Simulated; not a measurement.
# C3H9OTa: single points with varied inputs

Aim: run C3H9OTa under a spread of inputs, and see what each costs and gives.

Method: the settings change from run to run; program: unnamed code, Gaussian basis.

1 further run of the same task is left out (for a known fault of the program). Runs told in other sessions of the task aren't counted.

## (1) The geometry

An earlier PBE0-D4 in a triple-zeta def2 set relaxation fixed the geometry. Ta takes a core potential in def2 sets; no spin-orbit term is included.

SMILES `[CH3][Ta]([CH3])([CH3])=[O]`, 14 atoms, charge 0, spin multiplicity 1.

Atoms are counted from 1 here; the program's logs count them from 0.

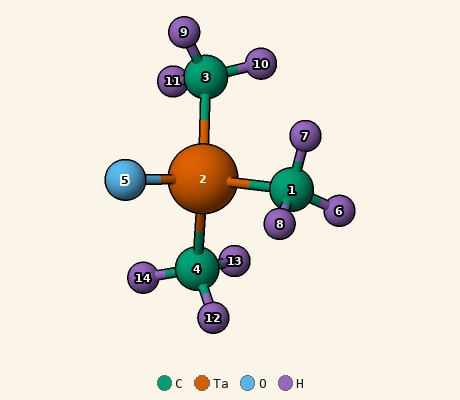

The structure; carbon teal, tantalum orange, oxygen blue, hydrogen purple; atoms are numbered from 1 in the order of the file.

## (2) SVWN5/def2-mTZVPP

Set apart from the defaults: finite nuclei, high accuracy.

in.yaml

```yaml
crystal:
  periodic: [false, false, false]
  atoms:
    - {symbol: C, position_ang: [-1.821678, 0.936915, 0.296306]}
    - {symbol: Ta, position_ang: [0.146830, 0.324992, -0.343547]}
    - {symbol: C, position_ang: [1.579772, 0.415312, 1.268191]}
    - {symbol: C, position_ang: [0.118766, -1.618806, -1.281926]}
    - {symbol: O, position_ang: [0.659634, 1.445007, -1.532461]}
    - {symbol: H, position_ang: [-2.370669, 0.089544, 0.727207]}
    - {symbol: H, position_ang: [-1.717203, 1.695981, 1.083803]}
    - {symbol: H, position_ang: [-2.427737, 1.375466, -0.500044]}
    - {symbol: H, position_ang: [1.964037, 1.420797, 1.456761]}
    - {symbol: H, position_ang: [1.145053, 0.027282, 2.198431]}
    - {symbol: H, position_ang: [2.439273, -0.220373, 1.015144]}
    - {symbol: H, position_ang: [-0.814602, -1.727478, -1.850652]}
    - {symbol: H, position_ang: [0.141291, -2.416302, -0.528036]}
    - {symbol: H, position_ang: [0.944334, -1.777437, -1.980379]}
basis:
  gaussian: {orbitals: def2-mTZVPP, nuclear_model: gaussian}
hamiltonian: {xc: {name: SVWN5}}
accuracy: high
```

Launch:

```sh
$ dft run in.yaml --threads 4 --pin off --events-out ev --progress --plain --max-ram 11315MiB
```

The log of the run:

```text
Functional definition: SVWN5
  name "SVWN5"
  cite "Dirac, Proc. Camb. Phil. Soc. 26, 376 (1930) doi:10.1017/S0305004100016108"
  cite "Slater, Phys. Rev. 81, 385 (1951) doi:10.1103/PhysRev.81.385"
  cite "Vosko, Wilk & Nusair, Can. J. Phys. 58, 1200 (1980) doi:10.1139/p80-159"
  exchange = slater_x
  correlation = vwn5_c
3640 factors; integrals over basis functions are off by at most 1.1e-7 eV
mean field evaluation 1: about -6779.9430 eV, gradient 1.2e2 eV
mean field evaluation 2: about -6562.2560 eV, gradient 3.0e2 eV
mean field evaluation 4: about -6810.1891 eV, gradient 2.7e1 eV
mean field evaluation 8: about -6811.3933 eV, gradient 1.8e0 eV
mean field evaluation 16: about -6811.4009 eV, gradient 6.9e-4 eV
mean field -6811.40092552 eV, -250.3143670797 hartree, gradient 6.1e-8 eV, S^2 0.000000; 0 other end points of the search recorded, 0 dependent functions left out
reference -6811.40092997 eV, -250.3143672431 hartree; 24, 24 occupied and 138, 138 virtual orbitals, 3640 factors
Total energy: -6811.40092997 eV, -250.3143672431 hartree
```

Run time: 4.9 s. Hardware: 4 threads of Arm Neoverse V1, shared host; peak memory 0.74 GiB.

## (3) B2GP-PLYP/def2-mTZVPP

Edit in.yaml of step 2 so:

```diff
@@ -18,4 +18,3 @@
 basis:
-  gaussian: {orbitals: def2-mTZVPP, nuclear_model: gaussian}
-hamiltonian: {xc: {name: SVWN5}}
-accuracy: high
+  gaussian: {orbitals: def2-mTZVPP}
+hamiltonian: {xc: {name: B2GP-PLYP}}
```

Same command.

The log of the run, shortened:

```text
Functional definition: B2GP-PLYP
  name "B2GP-PLYP"
  cite "Karton, Tarnopolsky, Lamère, Schatz & Martin, J. Phys. Chem. A 112, 12868 (2008) doi:10.1021/jp801805p"
  cite "Becke, Phys. Rev. A 38, 3098 (1988) doi:10.1103/PhysRevA.38.3098"
  cite "Lee, Yang & Parr, Phys. Rev. B 37, 785 (1988) doi:10.1103/PhysRevB.37.785"
[...]
1619 factors; integrals over basis functions are off by at most 1.1e-3 eV
[...]
mean field -6836.89412725 eV, -251.2512249631 hartree, gradient 7.0e-6 eV, S^2 0.000000; 0 other end points of the search recorded, 0 dependent functions left out
4 core orbitals not correlated: weight in the atoms' cores, before any rotation towards them, 1.000 or more for the frozen orbitals, at most 0.000 for the correlated occupied ones
reference -6836.89426816 eV, -251.2512301416 hartree; 20, 20 occupied and 138, 138 virtual orbitals, 1619 factors
second order -31.59574779 eV of doubles, -0.00000000 eV of singles
Total energy: -6848.26873737 eV, -251.6692341750 hartree
```

It took 3.7 s on 4 threads of Arm Neoverse V1, shared host.

## (4) r2SCANh/x2c-TZVPPall

Set apart from the defaults: multiplicity 3, D3(BJ) dispersion.

Edit in.yaml of step 3 so:

```diff
@@ -18,3 +18,5 @@
 basis:
-  gaussian: {orbitals: def2-mTZVPP}
-hamiltonian: {xc: {name: B2GP-PLYP}}
+  gaussian: {orbitals: x2c-TZVPPall}
+magnetization: {spin_polarized: true, initial_magnetization: 2}
+hamiltonian: {xc: {name: r2SCANh}, dispersion: d3bj}
+output: {forces: true}
```

Same command.

The log of the run, shortened:

```text
Warning: the engine holds no damping parameters fitted to this dispersion correction and functional, so the run takes those fitted to r2scanh beside the three-body term, which d3bj leaves out (hamiltonian.dispersion, under Limitations)
Functional definition: r2SCANh
  name "r2SCANh"
  cite "Bursch, Neugebauer, Ehlert & Grimme, J. Chem. Phys. 156, 134105 (2022) doi:10.1063/5.0086040"
  cite "Furness, Kaplan, Ning, Perdew & Sun, J. Phys. Chem. Lett. 11, 8208 (2020) doi:10.1021/acs.jpclett.0c02405"
  cite "Furness, Kaplan, Ning, Perdew & Sun, J. Phys. Chem. Lett. 11, 9248 (2020) doi:10.1021/acs.jpclett.0c03077"
  parent r2scan
[...]
2134 factors; their error is unknown
[...]
mean field -429997.29757995 eV, -15802.1092234266 hartree, gradient 1.7e-7 eV, S^2 2.009619; 10 other end points of the search recorded, 0 dependent functions left out
[...]
reference -429997.29760372 eV, -15802.1092243001 hartree; 55, 53 occupied and 292, 294 virtual orbitals, 2134 factors
[...]
Atom 3 at     0.118766    -1.618806    -1.281926 Å, force    -0.608695    -2.912474    -1.392685 eV/Å
Atom 4 at     0.659634     1.445007    -1.532461 Å, force     0.291669     0.423557    -0.797686 eV/Å
Atom 5 at    -2.370669     0.089544     0.727207 Å, force    -0.031585     0.126210     0.020336 eV/Å
Atom 6 at    -1.717203     1.695981     1.083803 Å, force     0.124254    -0.012733    -0.041283 eV/Å
Atom 7 at    -2.427737     1.375466    -0.500044 Å, force     0.257558    -0.074215    -0.121875 eV/Å
Atom 8 at     1.964037     1.420797     1.456761 Å, force    -0.199539     0.081042    -0.106574 eV/Å
Atom 9 at     1.145053     0.027282     2.198431 Å, force     0.050795     0.004154    -0.063128 eV/Å
Atom 10 at     2.439273    -0.220373     1.015144 Å, force    -0.170866     0.054773    -0.038804 eV/Å
Atom 11 at    -0.814602    -1.727478    -1.850652 Å, force    -0.033441     0.291921     0.090324 eV/Å
Atom 12 at     0.141291    -2.416302    -0.528036 Å, force     0.075659     0.501638     0.281749 eV/Å
Atom 13 at     0.944334    -1.777437    -1.980379 Å, force     0.286044     0.543168     0.237427 eV/Å
Dipole moment:    -0.194353    -0.718388     0.327921 e Å
```

It took 7.9 min on 4 threads of Arm Neoverse V1, shared host; peak memory 3.4 GiB.

Largest force 3.285 eV/Å, dipole 3.91 D, ⟨S²⟩ 2.010.

## (5) MP2/def2-TZVPP

This run has atoms shaken by 0.15 Å, correlated electrons set to all.

in.yaml

```yaml
crystal:
  periodic: [false, false, false]
  atoms:
    - {symbol: C, position_ang: [-1.848138, 1.042959, 0.256521]}
    - {symbol: Ta, position_ang: [-0.063420, 0.407060, -0.298094]}
    - {symbol: C, position_ang: [1.922476, 0.727179, 1.266799]}
    - {symbol: C, position_ang: [-0.158751, -1.404518, -1.420556]}
    - {symbol: O, position_ang: [0.737738, 1.193931, -1.527534]}
    - {symbol: H, position_ang: [-2.342677, -0.062895, 0.949538]}
    - {symbol: H, position_ang: [-1.519377, 1.445562, 0.934802]}
    - {symbol: H, position_ang: [-2.472602, 1.549461, -0.492837]}
    - {symbol: H, position_ang: [1.963366, 1.403265, 1.531695]}
    - {symbol: H, position_ang: [1.124457, -0.008491, 2.290802]}
    - {symbol: H, position_ang: [2.535658, -0.204546, 0.931954]}
    - {symbol: H, position_ang: [-0.693429, -1.818210, -1.375657]}
    - {symbol: H, position_ang: [0.083530, -2.507468, -0.610386]}
    - {symbol: H, position_ang: [0.888571, -1.611107, -1.790738]}
basis:
  gaussian: {orbitals: def2-TZVPP}
hamiltonian: {xc: {name: HF}}
correlation: {method: mp2, electrons: all}
output: {forces: true}
```

The command is unchanged.

The log of the run, shortened:

```text
Functional definition: HF
  name "HF"
  cite "Fock, Z. Phys. 61, 126 (1930) doi:10.1007/BF01340294"
  parent pbe
[...]
1795 factors; integrals over basis functions are off by at most 1.1e-3 eV
[...]
mean field -6787.75738710 eV, -249.4454830688 hartree, gradient 2.6e-6 eV, S^2 0.000000; 0 other end points of the search recorded, 0 dependent functions left out
reference -6787.75738710 eV, -249.4454830688 hartree; 24, 24 occupied and 282, 282 virtual orbitals, 1795 factors
second order -35.66407903 eV of doubles, -0.00000000 eV of singles
[...]
Total energy: -6823.42146613 eV, -250.7561137991 hartree
Atom 0 at    -1.848138     1.042959     0.256521 Å, force    -9.897247    -9.729227   -10.784688 eV/Å
Atom 1 at    -0.063420     0.407060    -0.298094 Å, force     5.060960    -3.958289     2.997862 eV/Å
[...]
Atom 4 at     0.737738     1.193931    -1.527534 Å, force     0.720470     2.719555    -3.064866 eV/Å
Atom 5 at    -2.342677    -0.062895     0.949538 Å, force     1.177106     3.286773    -2.704282 eV/Å
Atom 6 at    -1.519377     1.445562     0.934802 Å, force     5.514882     8.944711    13.111930 eV/Å
Atom 7 at    -2.472602     1.549461    -0.492837 Å, force    -0.303694    -0.211634     1.218223 eV/Å
Atom 8 at     1.963366     1.403265     1.531695 Å, force     3.908551    36.726755    14.219100 eV/Å
Atom 9 at     1.124457    -0.008491     2.290802 Å, force     2.371847     2.240889    -2.683852 eV/Å
Atom 10 at     2.535658    -0.204546     0.931954 Å, force    -0.345758     2.871862     0.815237 eV/Å
Atom 11 at    -0.693429    -1.818210    -1.375657 Å, force   -44.316582   -32.492729    -0.274433 eV/Å
Atom 12 at     0.083530    -2.507468    -0.610386 Å, force     0.331615     3.057137    -0.247086 eV/Å
Atom 13 at     0.888571    -1.611107    -1.790738 Å, force    -2.026213     0.214384    -1.151968 eV/Å
Dipole moment:    -0.456673    -0.276987     0.242574 e Å
```

It took 19 s on 4 threads of Arm Neoverse V1, shared host; peak memory 1.1 GiB.

Largest force 54.953 eV/Å, dipole 2.82 D.

## (6) B2GP-PLYP/def2-TZVPD

Options: multiplicity 3, coordinates scaled by 1.05, a grid of angular degree 11.

in.yaml

```yaml
crystal:
  periodic: [false, false, false]
  atoms:
    - {symbol: C, position_ang: [-1.912762, 0.983761, 0.311122]}
    - {symbol: Ta, position_ang: [0.154172, 0.341241, -0.360724]}
    - {symbol: C, position_ang: [1.658760, 0.436078, 1.331601]}
    - {symbol: C, position_ang: [0.124704, -1.699746, -1.346022]}
    - {symbol: O, position_ang: [0.692615, 1.517257, -1.609084]}
    - {symbol: H, position_ang: [-2.489202, 0.094021, 0.763568]}
    - {symbol: H, position_ang: [-1.803063, 1.780780, 1.137993]}
    - {symbol: H, position_ang: [-2.549123, 1.444239, -0.525046]}
    - {symbol: H, position_ang: [2.062239, 1.491837, 1.529599]}
    - {symbol: H, position_ang: [1.202305, 0.028646, 2.308352]}
    - {symbol: H, position_ang: [2.561236, -0.231391, 1.065901]}
    - {symbol: H, position_ang: [-0.855332, -1.813852, -1.943185]}
    - {symbol: H, position_ang: [0.148356, -2.537117, -0.554438]}
    - {symbol: H, position_ang: [0.991551, -1.866309, -2.079398]}
basis:
  gaussian: {orbitals: def2-TZVPD, final_grid: {core_spheres: 5, valence_spheres: 4, degree: 11}}
magnetization: {spin_polarized: true, initial_magnetization: 2}
hamiltonian: {xc: {name: B2GP-PLYP}}
output: {forces: true}
```

The command is unchanged.

The log of the run, shortened:

```text
Functional definition: B2GP-PLYP
  name "B2GP-PLYP"
  cite "Karton, Tarnopolsky, Lamère, Schatz & Martin, J. Phys. Chem. A 112, 12868 (2008) doi:10.1021/jp801805p"
  cite "Becke, Phys. Rev. A 38, 3098 (1988) doi:10.1103/PhysRevA.38.3098"
  cite "Lee, Yang & Parr, Phys. Rev. B 37, 785 (1988) doi:10.1103/PhysRevB.37.785"
[...]
1997 factors; integrals over basis functions are off by at most 1.1e-3 eV
[...]
mean field -6833.17443363 eV, -251.1145287440 hartree, gradient 2.9e-6 eV, S^2 2.007590; 12 other end points of the search recorded, 0 dependent functions left out
4 core orbitals not correlated: weight in the atoms' cores, before any rotation towards them, 1.000 or more for the frozen orbitals, at most 0.000 for the correlated occupied ones
reference -6833.17458784 eV, -251.1145344109 hartree; 21, 19 occupied and 250, 252 virtual orbitals, 1997 factors
[...]
Atom 4 at     0.692615     1.517257    -1.609084 Å, force     2.105604     3.004943    -3.728217 eV/Å
Atom 5 at    -2.489202     0.094021     0.763568 Å, force     0.586844     1.468970    -0.554204 eV/Å
Atom 6 at    -1.803063     1.780780     1.137993 Å, force    -0.111285    -1.153948    -1.120832 eV/Å
Atom 7 at    -2.549123     1.444239    -0.525046 Å, force     1.019376    -0.740925     0.965940 eV/Å
Atom 8 at     2.062239     1.491837     1.529599 Å, force    -0.628894    -1.428755    -0.180722 eV/Å
Atom 9 at     1.202305     0.028646     2.308352 Å, force     0.677594     0.598986    -1.416607 eV/Å
Atom 10 at     2.561236    -0.231391     1.065901 Å, force    -1.265543     0.978876     0.501581 eV/Å
Atom 11 at    -0.855332    -1.813852    -1.943185 Å, force     1.416107     0.055634     0.775765 eV/Å
Atom 12 at     0.148356    -2.537117    -0.554438 Å, force     0.030580     1.177812    -1.195018 eV/Å
Atom 13 at     0.991551    -1.866309    -2.079398 Å, force    -1.169596     0.190746     1.084096 eV/Å
Dipole moment:    -0.123799     0.028221     0.074338 e Å
```

Run time: 2.5 min. Hardware: 4 threads of Arm Neoverse V1, shared host; peak memory 1.5 GiB.

Largest force 5.494 eV/Å, dipole 0.71 D, ⟨S²⟩ 2.008.

## (7) revPBE0/def2-SVPD

Options: charge -1, multiplicity 2, the search for lower states set to light.

in.yaml

```yaml
crystal:
  periodic: [false, false, false]
  atoms:
    - {symbol: C, position_ang: [-1.821678, 0.936915, 0.296306]}
    - {symbol: Ta, position_ang: [0.146830, 0.324992, -0.343547]}
    - {symbol: C, position_ang: [1.579772, 0.415312, 1.268191]}
    - {symbol: C, position_ang: [0.118766, -1.618806, -1.281926]}
    - {symbol: O, position_ang: [0.659634, 1.445007, -1.532461]}
    - {symbol: H, position_ang: [-2.370669, 0.089544, 0.727207]}
    - {symbol: H, position_ang: [-1.717203, 1.695981, 1.083803]}
    - {symbol: H, position_ang: [-2.427737, 1.375466, -0.500044]}
    - {symbol: H, position_ang: [1.964037, 1.420797, 1.456761]}
    - {symbol: H, position_ang: [1.145053, 0.027282, 2.198431]}
    - {symbol: H, position_ang: [2.439273, -0.220373, 1.015144]}
    - {symbol: H, position_ang: [-0.814602, -1.727478, -1.850652]}
    - {symbol: H, position_ang: [0.141291, -2.416302, -0.528036]}
    - {symbol: H, position_ang: [0.944334, -1.777437, -1.980379]}
basis:
  gaussian: {orbitals: def2-SVPD}
total_charge: -1
magnetization: {spin_polarized: true, initial_magnetization: 1}
hamiltonian: {xc: {name: revPBE0}}
scf: {lower_state_search: light}
output: {forces: true}
```

Same command.

The log of the run, shortened:

```text
Functional definition: revPBE0
  name "revPBE0"
  cite "Zhang & Yang, Phys. Rev. Lett. 80, 890 (1998) doi:10.1103/PhysRevLett.80.890"
  cite "Adamo & Barone, J. Chem. Phys. 110, 6158 (1999) doi:10.1063/1.478522"
  cite "Perdew, Burke & Ernzerhof, Phys. Rev. Lett. 77, 3865 (1996) doi:10.1103/PhysRevLett.77.3865"
[...]
1615 factors; their error is unknown
[...]
mean field -6852.03267493 eV, -251.8075563289 hartree, gradient 2.2e-7 eV, S^2 0.754989; 5 other end points of the search recorded, 0 dependent functions left out
[...]
reference -6852.03273309 eV, -251.8075584665 hartree; 25, 24 occupied and 165, 166 virtual orbitals, 1615 factors
Total energy: -6852.03273309 eV, -251.8075584665 hartree
Atom 0 at    -1.821678     0.936915     0.296306 Å, force    -0.688114    -0.382888     0.298002 eV/Å
[...]
Atom 4 at     0.659634     1.445007    -1.532461 Å, force     0.940312     1.584334    -2.420884 eV/Å
Atom 5 at    -2.370669     0.089544     0.727207 Å, force    -0.479089    -0.101172     0.236847 eV/Å
Atom 6 at    -1.717203     1.695981     1.083803 Å, force     0.020647     0.322419     0.322940 eV/Å
Atom 7 at    -2.427737     1.375466    -0.500044 Å, force    -0.207632     0.108882    -0.251388 eV/Å
Atom 8 at     1.964037     1.420797     1.456761 Å, force     0.103875     0.481519     0.141777 eV/Å
Atom 9 at     1.145053     0.027282     2.198431 Å, force     0.037769    -0.144321     0.425976 eV/Å
Atom 10 at     2.439273    -0.220373     1.015144 Å, force     0.258726    -0.127559     0.130930 eV/Å
Atom 11 at    -0.814602    -1.727478    -1.850652 Å, force    -0.254067    -0.395722    -0.354091 eV/Å
Atom 12 at     0.141291    -2.416302    -0.528036 Å, force     0.042220    -0.293271     0.215495 eV/Å
Atom 13 at     0.944334    -1.777437    -1.980379 Å, force     0.343936    -0.255552    -0.245320 eV/Å
Dipole moment:    -0.157896    -0.210209     0.460987 e Å
```

Run time: 53 s. Hardware: 4 threads of Arm Neoverse V1, shared host; peak memory 0.92 GiB.

Largest force 3.042 eV/Å, ⟨S²⟩ 0.755.

## (8) B97M-V/def2-mTZVPP

This run has density fitting with def2-universal-jkfit, the search for lower states set to full.

Edit in.yaml of step 7 so:

```diff
@@ -18,7 +18,5 @@
 basis:
-  gaussian: {orbitals: def2-SVPD}
-total_charge: -1
-magnetization: {spin_polarized: true, initial_magnetization: 1}
-hamiltonian: {xc: {name: revPBE0}}
-scf: {lower_state_search: light}
+  gaussian: {orbitals: def2-mTZVPP, fitting: {mean_field: def2-universal-jkfit}}
+hamiltonian: {xc: {name: B97M-V}}
+scf: {lower_state_search: full}
 output: {forces: true}
```

Launched as before.

The log of the run, shortened:

```text
Functional definition: B97M-V
  name "B97M-V"
  cite "Mardirossian & Head-Gordon, J. Chem. Phys. 142, 074111 (2015) doi:10.1063/1.4907719"
  cite "Becke, J. Chem. Phys. 107, 8554 (1997) doi:10.1063/1.475007"
  cite "Vydrov & Van Voorhis, J. Chem. Phys. 133, 244103 (2010) doi:10.1063/1.3521275"
  # Of w^i u^j: cxij and so on, Table III.
[...]
  gx(w, u) = cx00 + cx01*u + cx02*u^2 + (cx10 + cx11*u)*w
  gss(w, u) = css00 + css02*u^2 + css10*w + (css32*w^3 + css42*w^4)*u^2
  gos(w, u) = cos00 + cos01*u + cos03*u^3 + cos10*w + cos32*w^3*u^2
[...]
      + integral(e_c_pw_mod_opposite_spin*gos(b97_w_opposite, b97_u_opposite)) + vv10(b, c)
691 factors; integrals over basis functions are off by at most 8.8e-1 eV
[...]
mean field -6859.55973182 eV, -252.0841705679 hartree, gradient 4.0e-5 eV, S^2 0.000000; 2 other end points of the search recorded, 0 dependent functions left out
[...]
Atom 4 at     0.659634     1.445007    -1.532461 Å, force     0.237478     0.516052    -0.547777 eV/Å
Atom 5 at    -2.370669     0.089544     0.727207 Å, force     0.020903     0.126027    -0.036568 eV/Å
Atom 6 at    -1.717203     1.695981     1.083803 Å, force    -0.064122    -0.078670    -0.086167 eV/Å
Atom 7 at    -2.427737     1.375466    -0.500044 Å, force     0.030350    -0.038457     0.139183 eV/Å
Atom 8 at     1.964037     1.420797     1.456761 Å, force    -0.004799    -0.145720     0.018132 eV/Å
Atom 9 at     1.145053     0.027282     2.198431 Å, force     0.094058     0.050186    -0.079441 eV/Å
Atom 10 at     2.439273    -0.220373     1.015144 Å, force    -0.071656     0.086654     0.072237 eV/Å
Atom 11 at    -0.814602    -1.727478    -1.850652 Å, force     0.120226    -0.035315     0.044794 eV/Å
Atom 12 at     0.141291    -2.416302    -0.528036 Å, force    -0.006204     0.053564    -0.121966 eV/Å
Atom 13 at     0.944334    -1.777437    -1.980379 Å, force    -0.126349    -0.034199     0.066102 eV/Å
Dipole moment:    -0.189653    -0.414219     0.440475 e Å
```

It took 18 s on 4 threads of Arm Neoverse V1, shared host.

Largest force 0.789 eV/Å, dipole 3.04 D.

## (9) The runs in one table

```csv
level,charge,multiplicity,geometry,functions,energy (eV),time
SVWN5/def2-mTZVPP,0,1,relaxed,162,-6811.401,4.9 s
B2GP-PLYP/def2-mTZVPP,0,1,relaxed,162,-6848.269,3.7 s
r2SCANh/x2c-TZVPPall,0,3,relaxed,347,-429997.388,7.9 min
MP2/def2-TZVPP,0,1,shaken,306,-6823.421,19 s
B2GP-PLYP/def2-TZVPD,0,3,scaled,275,-6845.047,2.5 min
revPBE0/def2-SVPD,-1,2,relaxed,190,-6852.033,53 s
B97M-V/def2-mTZVPP,0,1,relaxed,162,-6859.560,18 s
```

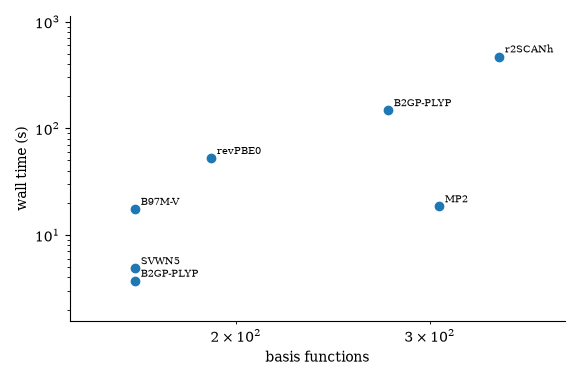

Wall time against the number of basis functions (shared host).

## (10) Outcome

| quantity | value |
| --- | --- |
| runs | 7 |
| quickest | B2GP-PLYP/def2-mTZVPP, 3.7 s |
| slowest | r2SCANh/x2c-TZVPPall, 7.9 min |
| spread of total energies, same state and geometry | 48.2 eV |

In words: Run time spans a factor of 127, from B2GP-PLYP/def2-mTZVPP to r2SCANh/x2c-TZVPPall. The jobs differ in tasks and options as well as level. The totals spread over 48 eV; they can't be compared across methods or bases. At the PBE0-D4/def2-TZVP geometry and in the same state, the sound runs without point charges leave forces up to 0.79 eV/Å (B97M-V/def2-mTZVPP), against 55.0 eV/Å where the atoms were moved.
